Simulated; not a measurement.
# Single-point calculation, with input and output: Hf₈Si₈NO₃₁ (charge −1) (part 1 of 2)

- system: Hf₈Si₈NO₃₁ (defect cell, 48 atoms in the cell, total charge −1)
- method: DFT, PBE, plane waves, PAW, Ueff = 3 eV on Hf d, no spin polarisation

The structure derives from an entry of the Crystallography Open Database.

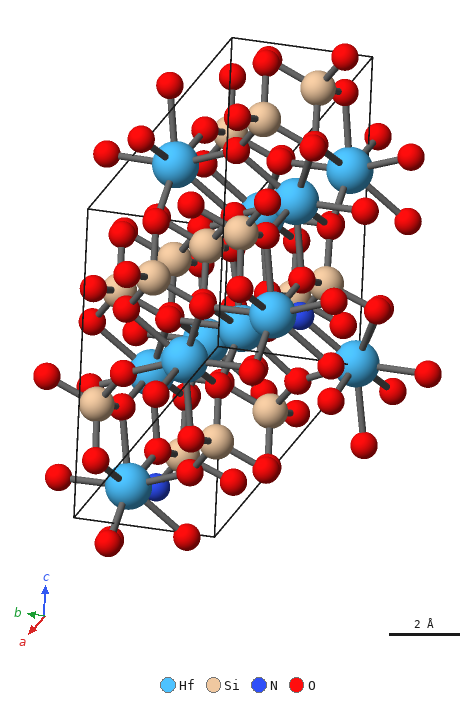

*The structure (ball-and-stick view of the cell of the calculation, seen at an oblique angle; bonded neighbours outside the cell are drawn too). An atom can appear more than once, as a periodic image.*

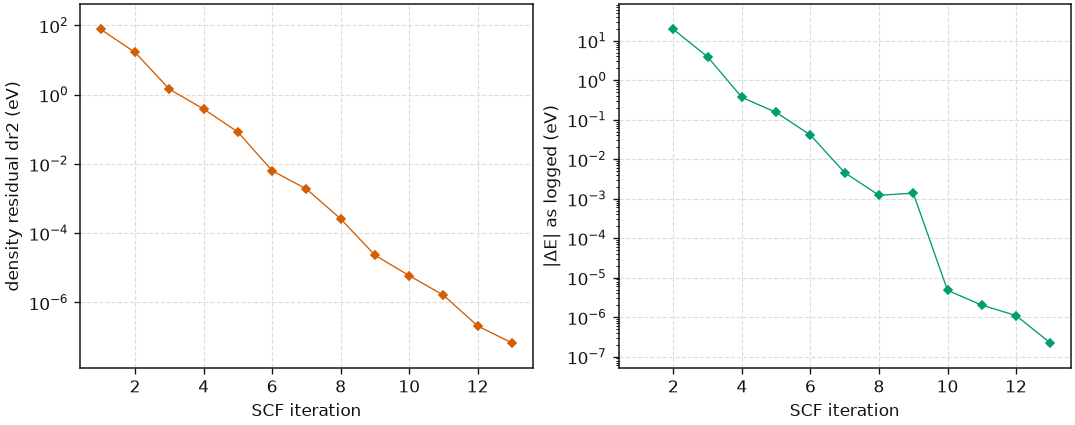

*Convergence of the self-consistent field: density residual dr2 and size of the energy change against the SCF iteration.*

The residual falls at every step.

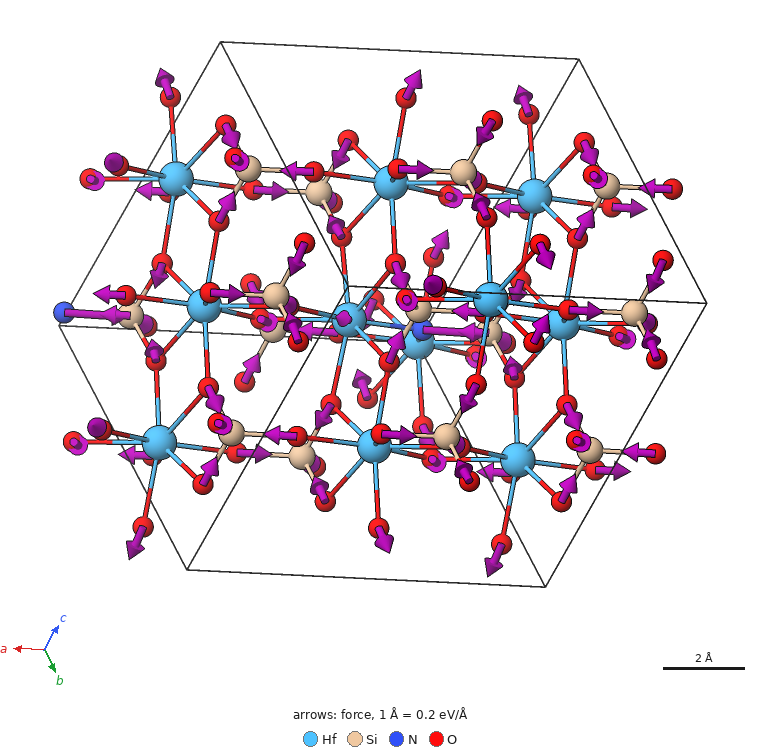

*Forces on the atoms as pink arrows (ball-and-stick view of the cell of the calculation, seen at an oblique angle; bonded neighbours outside the cell are drawn too); the smallest are left out.*

The largest act on N17 (0.33 eV/Å); O35 (0.22 eV/Å); O21, O22, O29, O32, O40, O43 and 1 more (0.19 eV/Å); O18, O19, O20, O25, O27, O37 and 3 more (0.18 eV/Å), among others. Atoms are counted from 1 in the order of the input and aren't labelled in the picture. The geometry is not a stationary point of this energy.

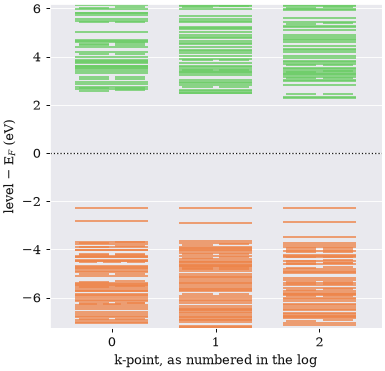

*Kohn–Sham levels near the Fermi level (dotted) at the few k-points that the log prints; levels within 0.02 eV of each other stand side by side.*

Among these points the highest filled and lowest empty levels are 4.53 eV apart, which is the gap on the mesh.

These pictures come from the run below.

## Input
```yaml
crystal:
  lattice:
    - [0.0, -6.6454903868, -6.014447509]
    - [6.6454903868, 0.0, 6.014447509]
    - [-6.6454903868, 0.0, 6.014447509]
  atoms:
    - { symbol: Hf, position: [-0.0010524717, 0.1250609592, 0.6244164627] }
    - { symbol: Hf, position: [0.5011675341, 0.8746001769, 0.8746001769] }
    - { symbol: Hf, position: [-0.0010524717, 0.6244164627, 0.1250609592] }
    - { symbol: Hf, position: [0.4880620565, 0.3686135594, 0.3686135594] }
    - { symbol: Hf, position: [-0.0023657281, 0.4995565457, 0.4995565457] }
    - { symbol: Hf, position: [0.4997941713, 0.2500814184, 0.748718764] }
    - { symbol: Hf, position: [0.0081970845, 0.0103504947, 0.0103504947] }
    - { symbol: Hf, position: [0.4997941713, 0.748718764, 0.2500814184] }
    - { symbol: Si, position: [0.5027962703, 0.626992533, 0.626992533] }
    - { symbol: Si, position: [-0.0002977656, 0.374952995, 0.8751654107] }
    - { symbol: Si, position: [0.5034012536, 0.1246121962, 0.1246121962] }
    - { symbol: Si, position: [-0.0002977656, 0.8751654107, 0.374952995] }
    - { symbol: Si, position: [0.0031897726, 0.2513471805, 0.2513471805] }
    - { symbol: Si, position: [0.4996077453, -0.000458393, 0.4994044619] }
    - { symbol: Si, position: [0.0005735132, 0.7508950593, 0.7508950593] }
    - { symbol: Si, position: [0.4996077453, 0.4994044619, -0.000458393] }
    - { symbol: "N", position: [0.1864056816, 0.2490521129, 0.2490521129] }
    - { symbol: O, position: [0.6831436761, 0.0015003364, 0.4997563252] }
    - { symbol: O, position: [0.1862093174, 0.7532074908, 0.7532074908] }
    - { symbol: O, position: [0.6831436761, 0.4997563252, 0.0015003364] }
    - { symbol: O, position: [0.5052819879, 0.6321898124, 0.4460427686] }
    - { symbol: O, position: [0.0015972545, 0.3790566401, 0.6940750522] }
    - { symbol: O, position: [0.5008988852, 0.1266976285, 0.9410585646] }
    - { symbol: O, position: [0.9941571116, 0.8698380094, 0.1897682279] }
    - { symbol: O, position: [0.315209493, 0.3168351459, 0.8172652376] }
    - { symbol: O, position: [0.8090429785, 0.0676303903, 0.0676303903] }
    - { symbol: O, position: [0.315209493, 0.8172652376, 0.3168351459] }
    - { symbol: O, position: [0.8176442605, 0.5685116328, 0.5685116328] }
    - { symbol: O, position: [0.5052819879, 0.4460427686, 0.6321898124] }
    - { symbol: O, position: [-0.0058428884, 0.1897682279, 0.8698380094] }
    - { symbol: O, position: [0.5008988852, 0.9410585646, 0.1266976285] }
    - { symbol: O, position: [0.0015972545, 0.6940750522, 0.3790566401] }
    - { symbol: O, position: [0.3156942598, 0.6224861435, 0.6224861435] }
    - { symbol: O, position: [0.8156172076, 0.372874058, 0.8739563442] }
    - { symbol: O, position: [0.3169218295, 0.118789481, 0.118789481] }
    - { symbol: O, position: [0.8156172076, 0.8739563442, 0.372874058] }
    - { symbol: O, position: [0.4987202061, 0.6811640505, 0.9972125312] }
    - { symbol: O, position: [-0.0044370536, 0.4328011281, 0.2485553137] }
    - { symbol: O, position: [0.5020461983, 0.182777033, 0.5001670541] }
    - { symbol: O, position: [0.0019691257, 0.9337684332, 0.7472901658] }
    - { symbol: O, position: [0.6847651959, 0.809836721, 0.809836721] }
    - { symbol: O, position: [0.1843738342, 0.5563785014, 0.0585339678] }
    - { symbol: O, position: [0.6850355086, 0.306613873, 0.306613873] }
    - { symbol: O, position: [0.1843738342, 0.0585339678, 0.5563785014] }
    - { symbol: O, position: [-0.0044370536, 0.2485553137, 0.4328011281] }
    - { symbol: O, position: [0.4987202061, 0.9972125312, 0.6811640505] }
    - { symbol: O, position: [0.0019691257, 0.7472901658, 0.9337684332] }
    - { symbol: O, position: [0.5020461983, 0.5001670541, 0.182777033] }
  host:
    lattice:
      - [-3.3227451934, 3.3227451934, 3.0072237545]
      - [3.3227451934, -3.3227451934, 3.0072237545]
      - [3.3227451934, 3.3227451934, -3.0072237545]
    atoms:
      - { symbol: Hf, position: [0.75, 0.25, 0.5] }
      - { symbol: Hf, position: [0.0, 0.0, 0.0] }
      - { symbol: Si, position: [0.25, 0.75, 0.5] }
      - { symbol: Si, position: [0.5, 0.5, 0.0] }
      - { symbol: O, position: [0.1347369474, 0.3189317713, 0.8158051761] }
      - { symbol: O, position: [0.0689317713, 0.7531265952, 0.6841948239] }
      - { symbol: O, position: [0.5031265952, 0.3189317713, 0.1841948239] }
      - { symbol: O, position: [0.0689317713, 0.3847369474, 0.3158051761] }
      - { symbol: O, position: [0.6152630526, 0.9310682287, 0.6841948239] }
      - { symbol: O, position: [0.6810682287, 0.8652630526, 0.1841948239] }
      - { symbol: O, position: [0.2468734048, 0.9310682287, 0.3158051761] }
      - { symbol: O, position: [0.6810682287, 0.4968734048, 0.8158051761] }
total_charge: -1
basis:
  ecutwfc: 420
  xc_grid: 2
kpoints:
  mp_grid: { grid: [2, 2, 2], shift: [0.5, 0.5, 0.5] }
hamiltonian:
  xc: pbe
  hubbard: { sites: [{ species: Hf, l: d, u_eff: 3.0 }], double_counting: fll }
scf:
  occupations: { method: gaussian, width: 0.01 }
  eigensolver: { kind: davidson }
output:
  forces: true
  eigenvalues: true
```

Run as:
```bash
dft run input.yaml --threads 4 --pin off --max-ram 10240MiB --backend cpu --events-out ev --progress --plain --runs-dir out
```

## The program's output
```
Hf: projections on atomic orbitals take those of the free atom [Kr 4d10] 4f14 5s2 5p6 5d2 6s2, of charge +0.00 (hamiltonian.pseudopotentials.projection_atoms); the dataset's partial waves leave at most 4.9e-5 of an orbital's norm unspanned inside its sphere
Si: projections on atomic orbitals take those of the free atom [Ne] 3s2 3p2, of charge +0.00 (hamiltonian.pseudopotentials.projection_atoms); the dataset's partial waves leave at most 6.1e-8 of an orbital's norm unspanned inside its sphere
N: projections on atomic orbitals take those of the free atom [He] 2s2 2p3, of charge +0.00 (hamiltonian.pseudopotentials.projection_atoms); the dataset's partial waves leave at most 9.3e-9 of an orbital's norm unspanned inside its sphere
O: projections on atomic orbitals take those of the free atom [He] 2s2 2p4, of charge +0.00 (hamiltonian.pseudopotentials.projection_atoms); the dataset's partial waves leave at most 1.9e-8 of an orbital's norm unspanned inside its sphere
Engine: dft, x86_64-unknown-linux-gnu
Pseudopotentials: kind: paw
Pseudopotential: Hf, paw, valence charge 26, recommended cutoff 420 eV (normal), Hf.paw
Pseudopotential: Si, paw, valence charge 4, recommended cutoff 420 eV (normal), Si.paw
Pseudopotential: N, paw, valence charge 5, recommended cutoff 420 eV (normal), N.paw
Pseudopotential: O, paw, valence charge 6, recommended cutoff 420 eV (normal), O.paw
Functional definition: PBE
  parameter kappa = 0.804
  parameter beta = 0.06672455060314922
  exchange = pbe_x(kappa = kappa, mu = beta*pi^2/3)
  correlation = pbe_c(beta = beta)
davidson cushion auto → off  (block headroom 48 ≥ Hubbard manifold empty extent 32; pin scf.eigensolver.cushion to override)
Crystal: 48 atoms, lattice volume = 531.227 Å³
Basis set: ecut = 420 eV, 10349 PW (Γ), exchange–correlation on 120×120×120 points (8 copies of the dense FFT grid, shifted against one another)
Bands: 264, of which v1, the nominal top of the filled ones, is band 216 counted from 1 (215 counted from 0)
Symmetry: 2 space group operations
Space group: Cm (ITA 8), of the structure as read, at distance tolerance 8.1e-5 Å
k-points: 3 of 8 (time reversal used)
Non-local potential: Hf, projectors of the file, l = 0: 3, l = 1: 2, l = 2: 2, l = 3: 3
Non-local potential: Si, projectors of the file, l = 0: 2, l = 1: 2, l = 2: 2
Non-local potential: N, projectors of the file, l = 0: 2, l = 1: 2, l = 2: 1
Non-local potential: O, projectors of the file, l = 0: 2, l = 1: 2, l = 2: 1
PAW form: soft (Blöchl's): semilocal exchange-correlation on the pseudo side does not see the compensation charge
PAW one-centre angular grid: Hf, 590 points (default); XC on 64 Gauss nodes
PAW one-centre angular grid: Si, 110 points (default); XC on 64 Gauss nodes
PAW one-centre angular grid: N, 110 points (default); XC on 64 Gauss nodes
PAW one-centre angular grid: O, 110 points (default); XC on 64 Gauss nodes
Initial density: superposition of atomic densities (chi_scale 0.1, normalization cell, long waves of neutral atoms scaled as one to the charged cell's electrons under a Hubbard term (reshape's long-wave potential 0.15 eV rms, cloud 2.46 Å wide))
Initial wavefunctions: pseudopotential atomic-orbital guess
Functional: x = pbe(κ = 0.804, μ = 0.2195149727645171), c = pbe(β = 0.06672455060314922)
iter 1 solved again at ethr=1.76e-2 eV; its pass at ethr=1.00e-1 eV (dr2=7.60e1 eV) is discarded
SCF iter   1: F=—  HF=-148893.923737 eV  |F-HF|=—  |Δ(HF+E_count)|=         —  Δρ=9.66e-2  dr2=7.62e1  ethr=1.76e-2  ⟨swp⟩=3.0  Hψ=3919  notcnv=0
preconditioner: auto → Resta (q_TF=auto, 2.636 Å⁻¹)  ε∞=4.8  [insulator: Δε(μ)=3.623 eV  Ē_g=15.756 eV  σ=0.010 eV  W_gap=1.00  n_scr=160 (ndim 8)  ℏωp=30.9 eV  f_vac=0.000  D(μ)=0.00/eV (n_scr^D=0)  ε∞_Penn≈4.8]
SCF iter   2: F=—  HF=-148874.604620 eV  |F-HF|=—  |Δ(HF+E_count)|=    1.93e1  Δρ=4.77e-2  dr2=1.65e1  ethr=1.76e-2  ⟨swp⟩=5.0  Hψ=1803  notcnv=0
iter 3 solved again at ethr=3.29e-4 eV; its pass at ethr=3.81e-3 eV (dr2=1.42e0 eV) is discarded
SCF iter   3: F=—  HF=-148870.717960 eV  |F-HF|=—  |Δ(HF+E_count)|=    3.89e0  Δρ=1.58e-2  dr2=1.43e0  ethr=3.29e-4  ⟨swp⟩=11.3  Hψ=3981  notcnv=0  defer=4
SCF iter   4: F=—  HF=-148870.351771 eV  |F-HF|=—  |Δ(HF+E_count)|=   3.66e-1  Δρ=9.06e-3  dr2=3.84e-1  ethr=3.29e-4  ⟨swp⟩=11.7  Hψ=2302  notcnv=1  defer=6
SCF iter   5: F=—  HF=-148870.504618 eV  |F-HF|=—  |Δ(HF+E_count)|=   1.53e-1  Δρ=4.46e-3  dr2=8.29e-2  ethr=8.88e-5  ⟨swp⟩=6.0  Hψ=2280  notcnv=0  defer=3
SCF iter   6: F=—  HF=-148870.463847 eV  |F-HF|=—  |Δ(HF+E_count)|=   4.08e-2  Δρ=1.05e-3  dr2=6.34e-3  ethr=1.92e-5  ⟨swp⟩=7.0  Hψ=2273  notcnv=0  defer=5
SCF iter   7: F=—  HF=-148870.468393 eV  |F-HF|=—  |Δ(HF+E_count)|=   4.55e-3  Δρ=5.80e-4  dr2=1.88e-3  ethr=1.47e-6  ⟨swp⟩=8.0  Hψ=2062  notcnv=0  defer=8
SCF iter   8: F=—  HF=-148870.469617 eV  |F-HF|=—  |Δ(HF+E_count)|=   1.22e-3  Δρ=2.40e-4  dr2=2.58e-4  ethr=4.35e-7  ⟨swp⟩=6.0  Hψ=2053  notcnv=0  defer=11
SCF iter   9: F=—  HF=-148870.468233 eV  |F-HF|=—  |Δ(HF+E_count)|=   1.38e-3  Δρ=6.67e-5  dr2=2.31e-5  ethr=5.96e-8  ⟨swp⟩=5.0  Hψ=1904  notcnv=0  defer=11
SCF iter  10: F=—  HF=-148870.468238 eV  |F-HF|=—  |Δ(HF+E_count)|=   4.79e-6  Δρ=3.97e-5  dr2=5.91e-6  ethr=5.34e-9  ⟨swp⟩=5.0  Hψ=2041  notcnv=0  defer=7
SCF iter  11: F=—  HF=-148870.468236 eV  |F-HF|=—  |Δ(HF+E_count)|=   2.02e-6  Δρ=1.82e-5  dr2=1.61e-6  ethr=1.37e-9  ⟨swp⟩=5.0  Hψ=2195  notcnv=0  defer=3
SCF iter  12: F=—  HF=-148870.468237 eV  |F-HF|=—  |Δ(HF+E_count)|=   1.10e-6  Δρ=6.21e-6  dr2=2.08e-7  ethr=3.72e-10  ⟨swp⟩=4.3  Hψ=1760  notcnv=0  defer=2
SCF iter  13: F=-148870.468237 eV  HF=-148870.468237 eV  |F-HF|=3.62e-8  |Δ(HF+E_count)|=   2.23e-7  Δρ=4.06e-6  dr2=6.76e-8  ethr=4.82e-11  ⟨swp⟩=4.7  Hψ=1986  notcnv=0  defer=2
SCF 1 converged in 13 iterations: F = -148870.468237 eV  dr2 = 6.76e-8
  Residual-converged pass: ⟨swp⟩=3.0  Hψ=1460  notcnv=0  max |occ|·‖R‖ = 6.6e-6 eV (tolerance 6.7e-6 eV)  dr2=7.03e-8  dr2_onsite=1.81e-8  max |Δocc| = 0.0e0
  greatest PAW one-centre occupation: 0.999 electrons in one spin orbital (limit 2), on the Hf atom at site 7 (counted from 0), in its partial waves of l = 0
SCF converged after 13 iterations
Free energy (F): -148870.468237 eV
Harris-Foulkes:  -148870.468237 eV  (|F-HF|=3.62e-8)
Internal energy: -148870.468237 eV  (E = F + TS)
E sigma→0 (E₀):  -148870.468237 eV
Fermi energy:    13.196635 eV
```

The run behind this (48 atoms in its input) needed 41 s (wall time) on 4 threads of Intel Xeon Platinum 8488C (Sapphire Rapids), with a peak memory of 2.5 GiB. The machine was shared, and the program was a development build.
